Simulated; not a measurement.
## Run report: Al$_{3}$F$_{4}$ (charge −1), geometry relaxation

System: Al$_{3}$F$_{4}$, charge −1.
Method: RKS PBE0-D4/def2-SVPD.

The geometry: GFN1-xTB start. Figures and captions count atoms from 1; the log counts them from 0 in places.

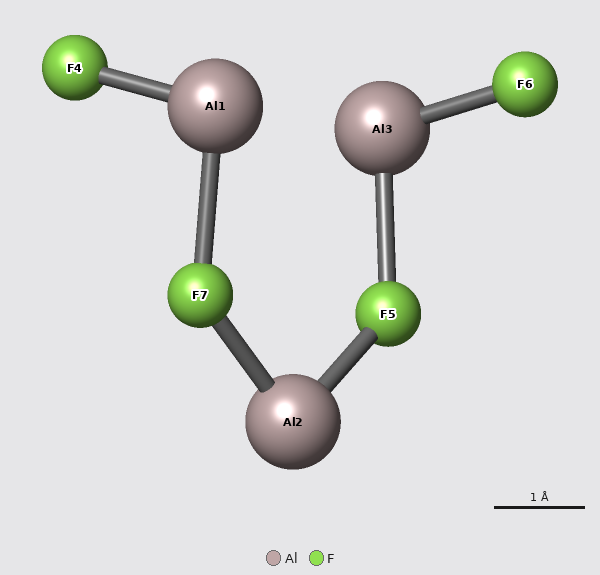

Fig. 1: The structure as given in the input (ball-and-stick view, seen at a tilt; atoms are numbered from 1 in the order of the input). Sticks mark near contacts.

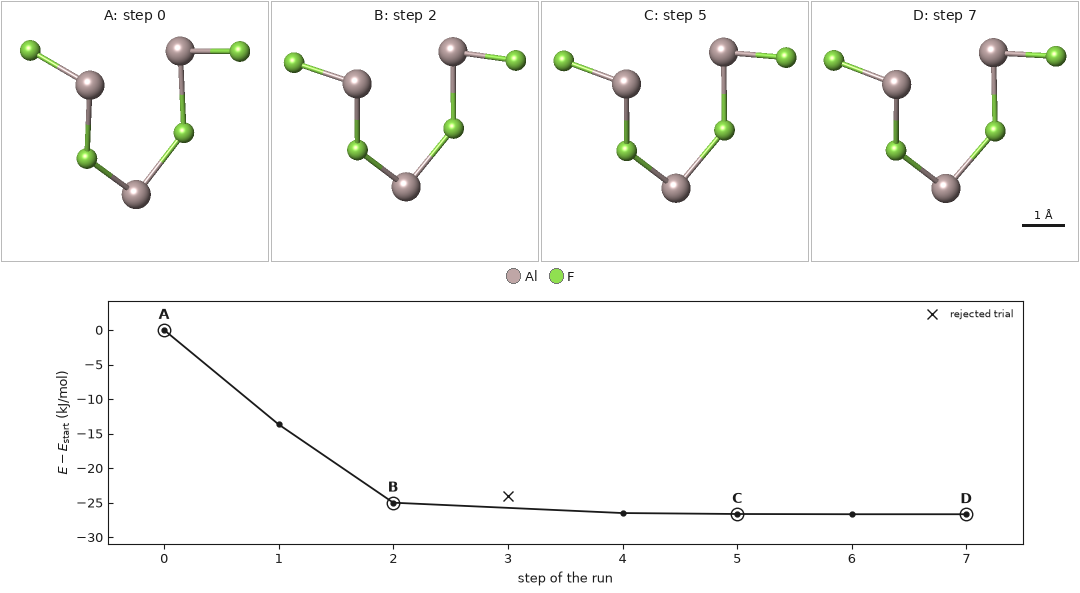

Fig. 2: Frames of the relaxation (ball-and-stick view, seen at a tilt) above the curves, on which the letters mark them (the first geometry is step 0 here and step 1 in the log).

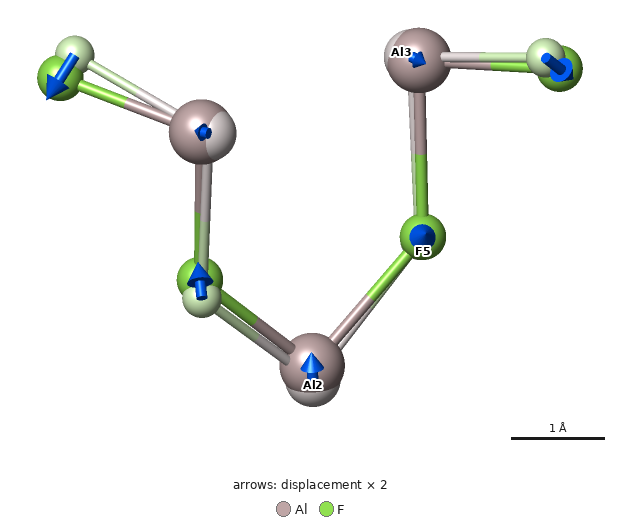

Fig. 3: Start (faint) and end (solid) with the displacements as blue arrows, magnified 2 times (ball-and-stick view, seen at a tilt). The two geometries are laid on each other by the best rigid fit. The energy falls by 26.7 kJ/mol in 7 geometry steps. Largest force component: 1 eV/Å at the start, 0.017 eV/Å at the end. The line search rejected the trial step at point 3 (counted from 0) and went back. The atom that moves furthest after the best rigid fit is F4 (0.29 Å). By element the largest moves are F 0.29 Å, Al 0.16 Å. Among the contacts that change: Al1–F7 2.118 → 1.987 Å, Al1–F4 1.797 → 1.730 Å, Al2–F5 1.895 → 1.840 Å. Among the angles that change: F4–Al1–F7 99.9° → 93.9°. (Atoms are counted from 1 in the order of the input.)

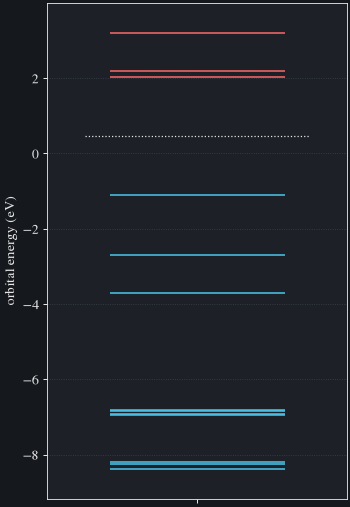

Fig. 4: Orbital energies near the frontier; the dotted line parts filled from empty levels, and levels within 0.02 eV of each other stand side by side. Highest filled −1.11 eV, lowest empty 2.03 eV, 3.14 eV apart.

These pictures come from the run below.

**Input**
```yaml
crystal:
  periodic: [false, false, false]
  atoms:
    - {symbol: Al, position_ang: [-0.816630, 0.290630, 1.472250]}
    - {symbol: Al, position_ang: [-0.341030, -2.013120, -1.386690]}
    - {symbol: Al, position_ang: [1.086070, 1.267280, -0.393280]}
    - {symbol: F, position_ang: [-2.298040, 1.284250, 1.250830]}
    - {symbol: F, position_ang: [0.894540, -0.576680, -1.414840]}
    - {symbol: F, position_ang: [2.705330, 1.032050, 0.353050]}
    - {symbol: F, position_ang: [-1.230240, -1.284410, 0.118690]}
basis:
  gaussian: {orbitals: def2-SVPD}
total_charge: -1
hamiltonian: {xc: pbe0, dispersion: d4}
scf: {lower_state_search: "off"}
output: {orbitals: {seedname: orbitals}}
relax: {f_tol: 0.02, max_steps: 100}
```

Launch command:
```bash
dft run in.yaml --threads 4 --pin off --events-out ev --progress --plain --max-ram 4787MiB
```

**Output**
```
Functional definition: PBE0
  name "PBE0"
  cite "Adamo & Barone, J. Chem. Phys. 110, 6158 (1999) doi:10.1063/1.478522"
  cite "Perdew, Burke & Ernzerhof, Phys. Rev. Lett. 77, 3865 (1996) doi:10.1103/PhysRevLett.77.3865"
  parent pbe
  parameter a = 0.25
  parameter kappa = 0.804
  parameter beta = 0.06672455060314922
  exchange = (1 - a)*pbe_x(kappa = kappa, mu = beta*pi^2/3) + a*exact_x
  correlation = pbe_c(beta = beta)
these checks for a lower state are left out or cut short: stability, starts, cluster_reference, orbital_swaps, neighbouring_geometries, increment
1475 factors; their error is unknown
mean field evaluation 1: about -30632.3876 eV, gradient 2.9e1 eV
mean field evaluation 2: about -30629.3976 eV, gradient 5.4e1 eV
mean field evaluation 4: about -30633.9638 eV, gradient 1.5e0 eV
mean field evaluation 8: about -30634.2251 eV, gradient 1.8e-2 eV
mean field evaluation 16: about -30634.2251 eV, gradient 1.3e-5 eV
mean field -30634.22505824 eV, -1125.7870062669 hartree, gradient 2.7e-6 eV, S^2 0.000000; 0 other end points of the search recorded, 0 dependent functions left out
the calculation of the forces begins
reference -30634.22509862 eV, -1125.7870077505 hartree; 38, 38 occupied and 126, 126 virtual orbitals, 1475 factors
relax step   1: F+E_penalty+E_count = -30634.44401141 eV  Δ(F+E_penalty+E_count) = +0.000e0 eV  max|allowed force component| = 1.021e0 eV/Å  Δτ_max = 0.0000 Å  (16 SCF iters, accepted)
these checks for a lower state are left out or cut short: stability, starts, cluster_reference, orbital_swaps, neighbouring_geometries, increment
1475 factors; their error is unknown
mean field -30634.36967164 eV, -1125.7923207112 hartree, gradient 1.2e-6 eV, S^2 0.000000; 0 other end points of the search recorded, 0 dependent functions left out
the calculation of the forces begins
reference -30634.36971213 eV, -1125.7923221991 hartree; 38, 38 occupied and 126, 126 virtual orbitals, 1475 factors
relax step   2: F+E_penalty+E_count = -30634.58572811 eV  Δ(F+E_penalty+E_count) = -1.417e-1 eV  max|allowed force component| = 9.735e-1 eV/Å  Δτ_max = 0.1920 Å  (26 SCF iters, accepted)
these checks for a lower state are left out or cut short: stability, starts, cluster_reference, orbital_swaps, neighbouring_geometries, increment
1475 factors; their error is unknown
mean field evaluation 32: about -30634.4834 eV, gradient 2.6e-4 eV
mean field -30634.48343696 eV, -1125.7965015097 hartree, gradient 1.3e-6 eV, S^2 0.000000; 0 other end points of the search recorded, 0 dependent functions left out
the calculation of the forces begins
reference -30634.48347685 eV, -1125.7965029755 hartree; 38, 38 occupied and 126, 126 virtual orbitals, 1475 factors
relax step   3: F+E_penalty+E_count = -30634.70306764 eV  Δ(F+E_penalty+E_count) = -1.173e-1 eV  max|allowed force component| = 3.461e-1 eV/Å  Δτ_max = 0.1732 Å  (26 SCF iters, accepted)
these checks for a lower state are left out or cut short: stability, starts, cluster_reference, orbital_swaps, neighbouring_geometries, increment
1475 factors; their error is unknown
mean field -30634.47182410 eV, -1125.7960747450 hartree, gradient 1.3e-6 eV, S^2 0.000000; 0 other end points of the search recorded, 0 dependent functions left out
the calculation of the forces begins
reference -30634.47186425 eV, -1125.7960762203 hartree; 38, 38 occupied and 126, 126 virtual orbitals, 1475 factors
relax step   4: F+E_penalty+E_count = -30634.69366904 eV  Δ(F+E_penalty+E_count) = +9.399e-3 eV  max|allowed force component| = 6.387e-1 eV/Å  Δτ_max = 0.0789 Å  (19 SCF iters, rejected (line search))
these checks for a lower state are left out or cut short: stability, starts, cluster_reference, orbital_swaps, neighbouring_geometries, increment
1475 factors; their error is unknown
mean field -30634.49767138 eV, -1125.7970246148 hartree, gradient 1.3e-6 eV, S^2 0.000000; 0 other end points of the search recorded, 0 dependent functions left out
the calculation of the forces begins
reference -30634.49771144 eV, -1125.7970260871 hartree; 38, 38 occupied and 126, 126 virtual orbitals, 1475 factors
relax step   5: F+E_penalty+E_count = -30634.71860037 eV  Δ(F+E_penalty+E_count) = -1.553e-2 eV  max|allowed force component| = 5.816e-2 eV/Å  Δτ_max = 0.0384 Å  (20 SCF iters, accepted)
these checks for a lower state are left out or cut short: stability, starts, cluster_reference, orbital_swaps, neighbouring_geometries, increment
1475 factors; their error is unknown
mean field -30634.49975654 eV, -1125.7971012431 hartree, gradient 1.2e-6 eV, S^2 0.000000; 0 other end points of the search recorded, 0 dependent functions left out
the calculation of the forces begins
reference -30634.49979664 eV, -1125.7971027169 hartree; 38, 38 occupied and 126, 126 virtual orbitals, 1475 factors
relax step   6: F+E_penalty+E_count = -30634.72002820 eV  Δ(F+E_penalty+E_count) = -1.428e-3 eV  max|allowed force component| = 1.145e-2 eV/Å  Δτ_max = 0.0367 Å  (20 SCF iters, accepted)
these checks for a lower state are left out or cut short: stability, starts, cluster_reference, orbital_swaps, neighbouring_geometries, increment
1475 factors; their error is unknown
mean field -30634.50097018 eV, -1125.7971458435 hartree, gradient 1.1e-6 eV, S^2 0.000000; 0 other end points of the search recorded, 0 dependent functions left out
the calculation of the forces begins
reference -30634.50101032 eV, -1125.7971473185 hartree; 38, 38 occupied and 126, 126 virtual orbitals, 1475 factors
relax step   7: F+E_penalty+E_count = -30634.72037041 eV  Δ(F+E_penalty+E_count) = -3.422e-4 eV  max|allowed force component| = 2.291e-2 eV/Å  Δτ_max = 0.0304 Å  (20 SCF iters, accepted)
these checks for a lower state are left out or cut short: stability, starts, cluster_reference, orbital_swaps, neighbouring_geometries, increment
1475 factors; their error is unknown
mean field evaluation 64: about -30634.2490 eV, gradient 3.3e-3 eV
mean field -30634.50091214 eV, -1125.7971437106 hartree, gradient 1.2e-6 eV, S^2 0.000000; 0 other end points of the search recorded, 0 dependent functions left out
the calculation of the forces begins
reference -30634.50095226 eV, -1125.7971451849 hartree; 38, 38 occupied and 126, 126 virtual orbitals, 1475 factors
relax step   8: F+E_penalty+E_count = -30634.72038612 eV  Δ(F+E_penalty+E_count) = -1.571e-5 eV  max|allowed force component| = 1.715e-2 eV/Å  Δτ_max = 0.0123 Å  (20 SCF iters, accepted)
Total energy: -30634.72042624 eV, -1125.8052107050 hartree
Atom 0 at    -0.902730     0.318409     1.441652 Å, force     0.003897     0.010724    -0.002947 eV/Å
Atom 1 at    -0.326265    -1.877034    -1.302476 Å, force     0.004280     0.017145     0.011577 eV/Å
Atom 2 at     1.169021     1.219104    -0.376344 Å, force     0.000071    -0.000761     0.011197 eV/Å
Atom 3 at    -2.461750     1.048893     1.267934 Å, force    -0.004344    -0.005272     0.000908 eV/Å
Atom 4 at     0.969945    -0.574164    -1.210874 Å, force    -0.006057    -0.011110    -0.003094 eV/Å
Atom 5 at     2.805933     0.940036     0.110693 Å, force     0.001492    -0.001621    -0.006603 eV/Å
Atom 6 at    -1.254154    -1.075244     0.069426 Å, force     0.000661    -0.009105    -0.011038 eV/Å
Dipole moment:    -0.060446    -0.349585    -0.241813 e Å
Checks for a lower state left out: stability, starts, cluster_reference, orbital_swaps, neighbouring_geometries, increment
```

**Trajectory as extended XYZ (Å, eV, eV/Å), 8 frames, from step=1 to step=8**
```
7
Properties=species:S:1:pos:R:3:forces:R:3 step=1 energy=-30634.44401
Al   -0.8166    0.2906    1.4723   -1.0206   0.4075  -0.4201
Al   -0.3410   -2.0131   -1.3867    0.1275   0.7827   0.5284
Al    1.0861    1.2673   -0.3933    1.0163  -0.5092   0.3575
F    -2.2980    1.2842    1.2508    0.8092  -0.7885   0.1425
F     0.8945   -0.5767   -1.4148   -0.3109  -0.1292   0.2924
F     2.7053    1.0320    0.3530   -0.9512   0.0751  -0.6395
F    -1.2302   -1.2844    0.1187    0.3297   0.1616  -0.2611
7
Properties=species:S:1:pos:R:3:forces:R:3 step=2 energy=-30634.58573
Al   -0.8571    0.3508    1.4432   -0.9735   0.1047  -0.2162
Al   -0.3317   -1.9530   -1.3455    0.0829   0.5149   0.3479
Al    1.1353    1.2473   -0.3369    0.9114  -0.3931   0.0148
F    -2.4399    1.1554    1.2631    0.8443  -0.4944   0.0624
F     0.9246   -0.5611   -1.3499   -0.2504  -0.0174   0.2738
F     2.8105    0.9696    0.2112   -0.9077   0.0952  -0.3367
F    -1.2417   -1.2091    0.1148    0.2930   0.1902  -0.1459
7
Properties=species:S:1:pos:R:3:forces:R:3 step=3 energy=-30634.70307
Al   -0.8877    0.3310    1.4564   -0.3461   0.1968   0.0242
Al   -0.3132   -1.8421   -1.2708   -0.0325  -0.1993  -0.1401
Al    1.1600    1.2423   -0.3644    0.3393   0.0115   0.1018
F    -2.4760    1.0056    1.1875    0.2526  -0.0578   0.1097
F     0.9280   -0.5005   -1.2338    0.0161  -0.0166  -0.0799
F     2.7942    0.8426    0.0947   -0.1920   0.1354  -0.0357
F    -1.2053   -1.0789    0.1303   -0.0374  -0.0700   0.0200
7
Properties=species:S:1:pos:R:3:forces:R:3 step=4 energy=-30634.69367 accepted=F
Al   -0.9510    0.3458    1.4658    0.6387  -0.2803  -0.0050
Al   -0.3216   -1.8811   -1.3002   -0.0113  -0.0203  -0.0091
Al    1.2247    1.2391   -0.3674   -0.6375   0.0563  -0.1359
F    -2.4921    1.0418    1.2514   -0.4916   0.1915  -0.1232
F     0.9258   -0.5405   -1.2571    0.1186   0.0963   0.0557
F     2.8315    0.9114    0.1044    0.4557  -0.1568   0.1299
F    -1.2172   -1.1166    0.1031   -0.0725   0.1133   0.0877
7
Properties=species:S:1:pos:R:3:forces:R:3 step=5 energy=-30634.71860
Al   -0.9084    0.3380    1.4574   -0.0056   0.0078  -0.0090
Al   -0.3184   -1.8645   -1.2874   -0.0119  -0.0582  -0.0405
Al    1.1813    1.2400   -0.3629    0.0028  -0.0030   0.0097
F    -2.4780    1.0272    1.2157    0.0078   0.0073   0.0143
F     0.9270   -0.5189   -1.2476    0.0355   0.0190  -0.0077
F     2.8078    0.8768    0.1054   -0.0002   0.0173   0.0045
F    -1.2114   -1.0986    0.1193   -0.0284   0.0098   0.0288
7
Properties=species:S:1:pos:R:3:forces:R:3 step=6 energy=-30634.72003
Al   -0.9058    0.3287    1.4502   -0.0014   0.0071  -0.0115
Al   -0.3231   -1.8728   -1.2966    0.0006   0.0029   0.0013
Al    1.1757    1.2302   -0.3695    0.0007  -0.0088   0.0099
F    -2.4698    1.0408    1.2415    0.0062  -0.0044   0.0059
F     0.9477   -0.5457   -1.2336    0.0055  -0.0034   0.0013
F     2.8075    0.9094    0.1110   -0.0056   0.0056  -0.0050
F    -1.2321   -1.0906    0.0970   -0.0061   0.0010  -0.0020
7
Properties=species:S:1:pos:R:3:forces:R:3 step=7 energy=-30634.72037
Al   -0.9050    0.3238    1.4412    0.0033   0.0029   0.0103
Al   -0.3258   -1.8763   -1.3014    0.0061   0.0229   0.0146
Al    1.1722    1.2200   -0.3706    0.0012   0.0075  -0.0019
F    -2.4677    1.0457    1.2624    0.0027  -0.0045  -0.0034
F     0.9640   -0.5659   -1.2177   -0.0069  -0.0173   0.0010
F     2.8104    0.9326    0.1081   -0.0062  -0.0037  -0.0028
F    -1.2480   -1.0799    0.0780   -0.0002  -0.0078  -0.0178
7
Properties=species:S:1:pos:R:3:forces:R:3 step=8 energy=-30634.72039
Al   -0.9027    0.3184    1.4417    0.0039   0.0107  -0.0029
Al   -0.3263   -1.8770   -1.3025    0.0043   0.0171   0.0116
Al    1.1690    1.2191   -0.3763    0.0001  -0.0008   0.0112
F    -2.4617    1.0489    1.2679   -0.0043  -0.0053   0.0009
F     0.9699   -0.5742   -1.2109   -0.0061  -0.0111  -0.0031
F     2.8059    0.9400    0.1107    0.0015  -0.0016  -0.0066
F    -1.2542   -1.0752    0.0694    0.0007  -0.0091  -0.0110
```

**Summary**

| quantity | value |
| --- | --- |
| outcome | converged |
| total energy | −30634.7204 eV |
| mean-field energy | −30634.5010 eV |
| dispersion energy | −0.2195 eV |
| HOMO | −1.11 eV |
| LUMO | 2.03 eV |
| largest force (length of the vector) at the end | 0.021 eV/Å |
| hardware | 4 threads of Arm Neoverse N1, 23 GiB of memory available, shared host |
| wall time | 37 s (CPU time 2.3 min) |
| peak memory | 0.5 GiB |
